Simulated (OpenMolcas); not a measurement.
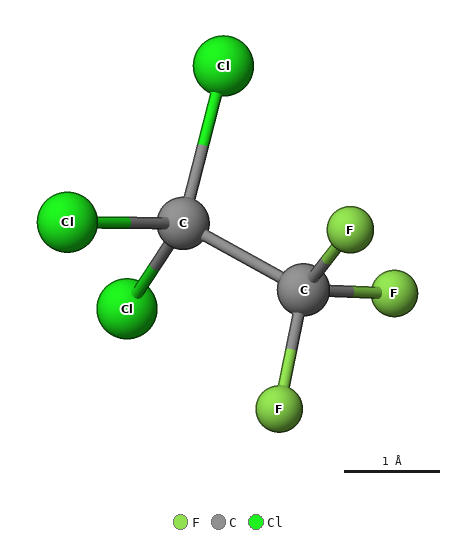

Fig. 1: The input geometry (ball-and-stick view, seen at a tilt). Bond lengths as drawn: C–C 1.54 Å, C–Cl 1.77 Å and C–F 1.33 Å.

Run report: C2Cl3F3, single-point calculation

The run: single-point calculation of C2Cl3F3, SMILES FC(F)(F)C(Cl)(Cl)Cl. Method and program: PW6B95/6-31G, RKS (OpenMolcas 26.06).

The geometry comes from this level: GFN2-xTB.

## Log
```
--- Start Module: gateway ---

                                              &GATEWAY

                       available to each process: 1.9 GB of memory, 1 thread

 Basis Set     1 Label: F.6-31G
 Basis set is read from library:.
 basistype.tbl is not found

 Basis Set     2 Label: C.6-31G
 Basis set is read from library:.
 basistype.tbl is not found

 Basis Set     3 Label: F.6-31G
 Basis set is read from library:.
 basistype.tbl is not found

 Basis Set     4 Label: C.6-31G
 Basis set is read from library:.
 basistype.tbl is not found

 Basis Set     5 Label: CL.6-31G
 Basis set is read from library:.
 basistype.tbl is not found

++    Symmetry information:
      ---------------------

                    Character Table for C1

                             E
                    a        1  x, y, xy, Rz, z, xz, Ry, yz, Rx, I
--

++    Basis set information:
      ----------------------

      Basis set label: F.6-31G.........

      Electronic valence basis set:
      ------------------
      Associated Effective Charge   9.000000 au
      Associated Actual Charge      9.000000 au
      Nuclear Model: Point charge

      Shell  nPrim  nBasis  Cartesian Spherical Contaminant
         s      10       3        X
         p       4       2        X

      Basis set label: C.6-31G.........

      Electronic valence basis set:
      ------------------
      Associated Effective Charge   6.000000 au
      Associated Actual Charge      6.000000 au
      Nuclear Model: Point charge

      Shell  nPrim  nBasis  Cartesian Spherical Contaminant
         s      10       3        X
         p       4       2        X

      Basis set label: F.6-31G.........

      Electronic valence basis set:
      ------------------
      Associated Effective Charge   9.000000 au
      Associated Actual Charge      9.000000 au
      Nuclear Model: Point charge

      Shell  nPrim  nBasis  Cartesian Spherical Contaminant
         s      10       3        X
         p       4       2        X

      Basis set label: C.6-31G.........

      Electronic valence basis set:
      ------------------
      Associated Effective Charge   6.000000 au
      Associated Actual Charge      6.000000 au
      Nuclear Model: Point charge

      Shell  nPrim  nBasis  Cartesian Spherical Contaminant
         s      10       3        X
         p       4       2        X

      Basis set label: CL.6-31G.........

      Electronic valence basis set:
      ------------------
      Associated Effective Charge  17.000000 au
      Associated Actual Charge     17.000000 au
      Nuclear Model: Point charge

      Shell  nPrim  nBasis  Cartesian Spherical Contaminant
         s      16       4        X
         p      10       3        X
--

++    Molecular structure info:
      -------------------------

                    ************************************************
                    **** Cartesian Coordinates / bohr, angstrom ****
                    ************************************************

     Center  Label                x              y              z                     x              y              z
        1      F1               1.090051      -3.187269      -0.194453              0.576830      -1.686630      -0.102900
        2      C2               0.445049      -0.932901      -1.103581              0.235510      -0.493670      -0.583990
        3      F3              -1.383960      -1.293385      -2.792070             -0.732360      -0.684430      -1.477500
        4      F4               2.437577      -0.013152      -2.331015              1.289910      -0.006960      -1.233520
        5      C5              -0.414795       0.863416       1.024742             -0.219500       0.456900       0.542270
        6      CL6             -1.233179       3.808667      -0.338639             -0.652570       2.015460      -0.179200
        7      CL7              2.118648       1.246274       3.178425              1.121140       0.659500       1.681950
        8      CL8             -3.059391      -0.491669       2.556573             -1.618960      -0.260180       1.352880

                    ***************************************
                    *    InterNuclear Distances / bohr    *
                    ***************************************

               1 F1            2 C2            3 F3            4 F4            5 C5            6 CL6
    1 F1       0.000000
    2 C2       2.514899        0.000000
    3 F3       4.056494        2.515198        0.000000
    4 F4       4.056567        2.514497        4.056564        0.000000
    5 C5       4.489882        2.914763        4.489892        4.490601        0.000000
    6 CL6      7.373012        5.087638        5.663303        5.661300        3.347098        0.000000
    7 CL7      5.664858        5.087761        7.373259        5.660548        3.347127        5.492753
    8 CL8      5.661472        5.086503        5.661961        7.371170        3.343150        5.496380

               7 CL7           8 CL8
    7 CL7      0.000000
    8 CL8      5.497202        0.000000

                    *******************************************
                    *    InterNuclear Distances / angstrom    *
                    *******************************************

               1 F1            2 C2            3 F3            4 F4            5 C5            6 CL6
    1 F1       0.000000
    2 C2       1.330827        0.000000
    3 F3       2.146604        1.330985        0.000000
    4 F4       2.146643        1.330615        2.146641        0.000000
    5 C5       2.375943        1.542426        2.375948        2.376324        0.000000
    6 CL6      3.901630        2.692262        2.996891        2.995831        1.771208        0.000000
    7 CL7      2.997714        2.692327        3.901760        2.995433        1.771224        2.906640
    8 CL8      2.995922        2.691662        2.996181        3.900655        1.769119        2.908559

               7 CL7           8 CL8
    7 CL7      0.000000
    8 CL8      2.908994        0.000000

                    **************************************
                    *    Valence Bond Angles / degree    *
                    **************************************
                          Atom centers                 Phi
                      1 F1       2 C2       3 F3       107.50
                      1 F1       2 C2       4 F4       107.52
                      1 F1       2 C2       5 C5       111.35
                      3 F3       2 C2       4 F4       107.52
                      3 F3       2 C2       5 C5       111.35
                      4 F4       2 C2       5 C5       111.39
--

            Nuclear Potential Energy            706.51056331 au

--- Stop Module: gateway /rc=_RC_ALL_IS_WELL_ ---

--- Start Module: seward ---

                                              &SEWARD

                       available to each process: 1.9 GB of memory, 1 thread

               SEWARD will generate:
                  Multipole Moment integrals up to order  2
                  Kinetic Energy integrals
                  Nuclear Attraction integrals (point charge)
                  One-Electron Hamiltonian integrals
                  Velocity integrals
                  Orbital angular momentum around ( -0.1879   0.3946   0.4666 )
                  Velocity quadrupole around ( -0.1879   0.3946   0.4666 )
                  Two-Electron Repulsion integrals

                   Integrals are discarded if absolute value <: 1.00E-14
                   Integral cutoff threshold is set to       <: 1.00E-16

            Nuclear Potential Energy            706.51056331 au

      Basis set specifications :
      Symmetry species         a
      Basis functions           84

--- Stop Module: seward /rc=_RC_ALL_IS_WELL_ ---
--- Module seward spent 2 seconds ---

--- Start Module: scf ---

                                                &SCF

                       available to each process: 1.9 GB of memory, 1 thread

 ###############################################################################
 ###     Minimized-density-differences option turned off!                    ###
 ###############################################################################
++    Input section:
      --------------

      Header of the integral files:

      Cartesian coordinates in angstrom:
      -----------------------------------------------------
      No.  Label        X            Y            Z
      -----------------------------------------------------
       1   F1         0.57683000  -1.68663000  -0.10290000
       2   C2         0.23551000  -0.49367000  -0.58399000
       3   F3        -0.73236000  -0.68443000  -1.47750000
       4   F4         1.28991000  -0.00696000  -1.23352000
       5   C5        -0.21950000   0.45690000   0.54227000
       6   CL6       -0.65257000   2.01546000  -0.17920000
       7   CL7        1.12114000   0.65950000   1.68195000
       8   CL8       -1.61896000  -0.26018000   1.35288000
      -----------------------------------------------------
      Nuclear repulsion energy =  706.51056331
--

++    Orbital specifications:
      -----------------------

      Symmetry species               1
                                     a
      Frozen orbitals                0
      Occupied orbitals             45
      Secondary orbitals            39
      Deleted orbitals               0
      Total number of orbitals      84
      Number of basis functions     84
--

      Molecular charge                           0.000

      Numerical integration parameters
      --------------------------------
      Radial quadrature type:                         MHL
      Size of radial grid:                            75
      Lebedev angular grid:                           29
      Angular grid pruned with the crowding factor:  3.00E+00
                                 and fading factor:  6.00E+00
      Screening threshold for integral computation:   1.00E-11
      Radial quadrature accuracy:                     1.00E-25
      Maximum batch size:                             128
      AO values are stored on disk
      The same grid will be used for all iterations.

      DFT functional specifications
      -----------------------------
      Using Libxc version: 6.2.2
      Please cite the following reference:
      S. Lehtola, C. Steigemann, M. J.T. Oliveira, and M. A.L. Marques.,  SoftwareX 7, 1–5 (2018) doi:10.1016/j.softx.2017.11.002

      * Mixture of PW91 with BC95 from Zhao and Truhlar

++    Optimization specifications:
      ----------------------------

      SCF Algorithm: Conventional
      D(i)-D(i-1) density differences are used
      Number of density matrices in core                 5
      Maximum number of NDDO SCF iterations            400
      Maximum number of HF SCF iterations              400
      Threshold for SCF energy change             1.00E-05
      Threshold for density matrix                1.00E-02
      Threshold for Fock matrix                   1.00E-02
      Threshold for linear dependence             1.00E-09
      Threshold at which DIIS is turned on        1.50E-01
      Maximum depth in the DIIS procedure                5
      Maximum depth in the BFGS Hessian update          30
      Threshold at which QNR/C2DIIS is turned on  7.50E-02
      Threshold for Norm(delta) (QNR/C2DIIS)      1.00E-01
      All orbitals punched on: SCFORB
--

      Input vectors read from INPORB
      Orbital file label: *Guess orbitals

++ Convergence information
                                   [...]      iterations: Energy and convergence statistics

Iter     Tot. [...]      One-elec.       Two-elec.     Energy      Max Dij or  Max Fij      DNorm      TNorm      AccCon     Time
         Energy          Energy          Energy        Change      Delta Norm                                                in Sec.

 The total and one-electron energies are shifted by a value of      1000. a.u.

   1  -756.865565322 -2917.053835782  1453.677707145   0.00E+00    5.70E-01*   1.54E-01*    1.32E+01   3.11E+02   None         1.
   2  -756.189829306 -2935.314128254  1472.613735633   6.76E-01*   9.81E-02*   1.39E-01*    6.66E+00   3.14E+02   EDIIS        0.
   3  -757.565350580 -2928.887902788  1464.811988893  -1.38E+00*   4.39E-02*   2.18E-02*    2.09E+00   3.12E+02   c2DIIS       1.
   4  -757.567037263 -2925.999665690  1461.922065112  -1.69E-03*   9.87E-02    2.07E-02*    4.61E-01   3.12E+02   QNRc2DIIS    0.
   5  -757.562681904 -2926.978597948  1462.905352729   4.36E-03*   5.81E-02    2.98E-02*    4.54E-01   3.12E+02   QNRc2DIIS    1.
   6  -757.573404061 -2927.158056416  1463.074089041  -1.07E-02*   7.63E-03    3.09E-03     2.90E-01   3.12E+02   QNRc2DIIS    1.
   7  -757.573556007 -2926.896215319  1462.812095997  -1.52E-04*   1.17E-03    6.92E-04     5.09E-02   3.12E+02   QNRc2DIIS    0.
   8  -757.573562505 -2926.860048215  1462.775922396  -6.50E-06    3.54E-04    1.02E-04     5.72E-03   3.12E+02   QNRc2DIIS    0.

       Convergence after   8 Iterations
--

 *****************************************************************************************************************************
 *                                             SCF/KS-DFT Program, Final results                                             *
 *                                                       Final Results                                                       *
 *****************************************************************************************************************************

::    Total KS-DFT energy                           -1757.5735625046
      One-electron energy                           -3926.8600482151
      Two-electron energy                            1462.7759223957
      Nuclear repulsion energy                        706.5105633147
      Kinetic energy (interpolated)                  1753.5589633012
      Virial theorem                                    1.0022894007
      Total spin, S(S+1)                                0.0000000000
      Total spin, S                                     0.0000000000
      Max non-diagonal density matrix element           0.0001802836
      Max non-diagonal Fock matrix element              0.0000373404

      No orbitals printed

++    Molecular charges:
      ------------------

      Mulliken charges per centre
      ---------------------------

                F1      C2      F3      F4      C5      CL6     CL7     CL8
      Total    9.2439  5.1196  9.2440  9.2437  6.8118 16.7797 16.7796 16.7777

      N-E     -0.2439  0.8804 -0.2440 -0.2437 -0.8118  0.2203  0.2204  0.2223

      Total electronic charge=   90.000000

      Total            charge=   -0.000000
--

++    Molecular properties:
      ---------------------

      Charge (e):
                      =   -0.0000
      Dipole Moment (debye):
      Origin of the operator (angstrom)=   -0.0994    0.2088    0.2469
                   X= -2.2758E-01               Y=  4.5811E-01               Z=  5.5296E-01           Total=  7.5328E-01
      Quadrupole Moment (debye*angstrom):
      Origin of the operator (angstrom)=   -0.0994    0.2088    0.2469
                  XX= -6.4286E+01              XY=  1.9008E-01              XZ=  2.0404E-01              YY= -6.4599E+01
                  YZ= -4.5960E-01              ZZ= -6.4748E+01
      In traceless form (debye*angstrom)
                  XX=  3.8778E-01              XY=  2.8512E-01              XZ=  3.0606E-01              YY= -8.2428E-02
                  YZ= -6.8940E-01              ZZ= -3.0535E-01
--

--- Stop Module: scf /rc=_RC_ALL_IS_WELL_ ---
--- Module scf spent 5 seconds ---

.##################.
.# Happy landing! #.
.##################.

    Timing: Wall=8.16 User=6.86 System=1.26
```

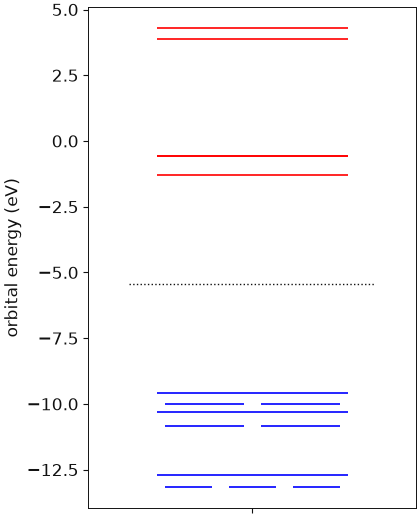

Fig. 2: Orbital energies near the frontier; the dotted line parts filled from empty levels, and levels within 0.02 eV of each other stand side by side. Highest filled −9.59 eV, lowest empty −1.30 eV, 8.29 eV apart.

This output came from the following input.

## Input file
```
* C2Cl3F3 Kohn-Sham DFT

&GATEWAY
 BASLIB=$CurrDir
 COORD=geom.xyz
 BASIS=6-31G
 GROUP=NoSym

&SEWARD

&SCF
 KSDFT=HYB_MGGA_XC_PW6B95
 THRESHOLDS=1e-05 0.01 0.01 0.1
 PRORBITALS=0
```

## File geom.xyz
```
8

F      0.576830    -1.686630    -0.102900
C      0.235510    -0.493670    -0.583990
F     -0.732360    -0.684430    -1.477500
F      1.289910    -0.006960    -1.233520
C     -0.219500     0.456900     0.542270
Cl    -0.652570     2.015460    -0.179200
Cl     1.121140     0.659500     1.681950
Cl    -1.618960    -0.260180     1.352880
```

Run as:
```bash
export MOLCAS_MEM=1860
pymolcas job.input > job.log
```

## Results in brief

```json
{"quantity": "outcome", "value": "converged"}
{"quantity": "total energy", "value": "−1757.573563 hartree"}
{"quantity": "basis functions", "value": "84"}
{"quantity": "HOMO", "value": "−9.59 eV"}
{"quantity": "LUMO", "value": "−1.30 eV"}
{"quantity": "dipole moment", "value": "0.75 debye"}
{"quantity": "hardware", "value": "1 thread of Arm Neoverse V1, 24 GiB of memory available, shared host"}
{"quantity": "wall time", "value": "8.4 s"}
{"quantity": "peak memory", "value": "0.46 GiB"}
```

## Remarks

These settings are looser than, or depart from, a standard set-up, so the numbers are not reference values for this system.
